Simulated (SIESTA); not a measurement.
System: Au, space group Fm-3m (No. 225).

Starting cell:
```xyz
1
Lattice="0.0000 2.0350 2.0350 2.0350 0.0000 2.0350 2.0350 2.0350 0.0000" Properties=species:S:1:pos:R:3 pbc="T T T"
Au    0.0000    0.0000    0.0000
```

Calculation (SIESTA 5.4.2): DFT in numerical atomic orbitals with pseudopotentials, no spin polarisation; energies at scaled volumes of the given cell, shape and fractions fixed, counted from the fit's minimum, third-order Birch-Murnaghan fit. Level: PBE with D4.

- k mesh: 11×11×11
- occupations: Fermi–Dirac
- smearing width: 0.05 eV
- potentials: PseudoDojo 0.4 standard, converted to PSML
- program settings: basis DZP, mesh cutoff 800 Ry

What does the calculation give for the energy against volume? The volume takes the values 15.84, 16.18, 16.52, 16.85, 17.19, 17.53, 17.87 Å³/atom.

A third-order Birch–Murnaghan fit gives V0 = 17.44 Å³/atom, B0 = 161 GPa and B′ = 5.7. The energy is 91.38 meV/atom at volume 15.84 Å³/atom and 4.85 meV/atom at 17.87 Å³/atom; the lowest computed point is at volume 17.53 Å³/atom (0.29 meV/atom), in a single well.

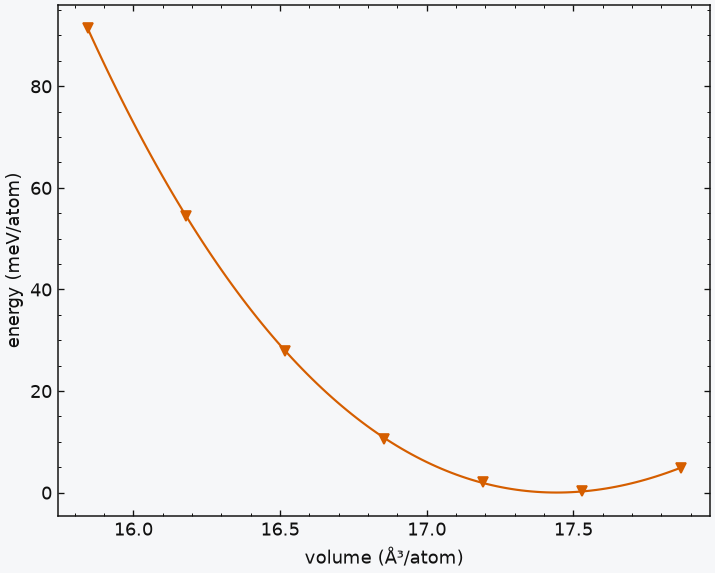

Caveats: short basis over semicore shells; spin-orbit coupling left out, heavy elements.

The PBE+D4 equation of state behind this took 97 s of wall time on one thread of Arm Neoverse V2. The host was shared with other jobs.
